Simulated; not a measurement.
The system is CeAl3Cu (I4mm), space group I4mm.

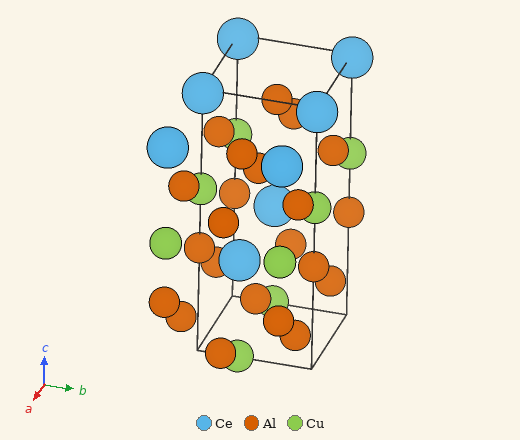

The structure (cerium blue, aluminium orange, copper green). 2×1×1 conventional cells are drawn. Some periodic images of atoms are drawn too.

```xyz
5
Lattice="-2.1199 2.1199 5.2840 2.1199 -2.1199 5.2840 2.1199 2.1199 -5.2840" Properties=species:S:1:pos:R:3 pbc="T T T"
Ce    0.0000    0.0000   10.4124
Al    0.0000    0.0000    4.1518
Al    2.1199    0.0000    2.4699
Al    0.0000    2.1199    2.4699
Cu    0.0000    0.0000    6.5388
```

Computed with an electronic-structure code: DFT PBEsol, scalar-relativistic, plane waves, PAW, the trivalent lanthanide norm-conserving with 4f in the core; PAW set nc+soft_1. Run with cutoff 653.073 eV, 8×8×8 k-mesh, Methfessel-Paxton occupations, smearing width 0.2 eV, 20×20×20 scattering mesh, 2×2×2 q-mesh, PAW set nc+soft 1. The files freeze the 4f shell of Ce into the core, so its moment is left out.

Phonon-limited, linearised Boltzmann equation on a 20x20x20 mesh.

Q: Give the resistivity against temperature at this level of theory.

Above the Debye range the phonon population grows as T, and so does the scattering: the resistivity is close to linear in T. The resistivity is 10.7 μΩ cm at 300 K (along x), going as T^1.1 above 200 K; 16.8 μΩ cm at 300 K (along z), going as T^1.1 above 200 K.

Resistivity against temperature; values in μΩ cm:

| temperature (K) | along x | along z |
| --- | --- | --- |
| 20 | 0.0118 | 0.026 |
| 50 | 0.450 | 0.869 |
| 80 | 1.42 | 2.52 |
| 100 | 2.21 | 3.78 |
| 150 | 4.35 | 7.09 |
| 200 | 6.50 | 10.4 |
| 273 | 9.56 | 15.1 |
| 300 | 10.7 | 16.8 |
| 400 | 14.7 | 23.1 |
| 500 | 18.7 | 29.4 |
| 600 | 22.7 | 35.7 |
| 800 | 30.6 | 48.3 |

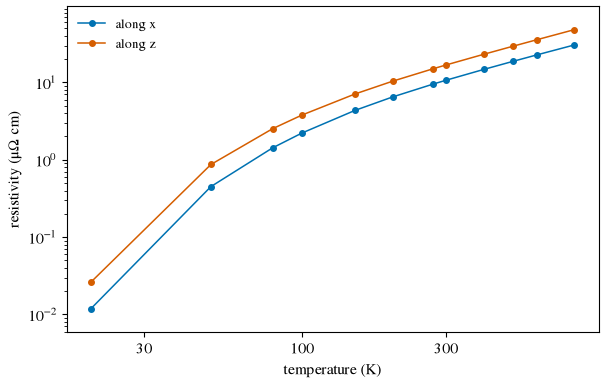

Resistivity, plotted against temperature.

The run (DFPT phonons and electron-phonon coupling, PBEsol, CeAl3Cu, 5 atoms, k-mesh 8×8×8, cutoff 653.1 eV, q-mesh 2×2×2, dense mesh 20×20×20) took 19 min on 8 threads of Arm Neoverse V1, shared host.

[Logs are printed without paths, hosts, clocks, repeated set-up lines and the standing remarks that a program may print on its own settings, such as how far it seeks lower states.]

[Hosts, paths, dates, database ids (printed as entryN), source tags and the programs' standing remarks are cut or masked in the printed files.]
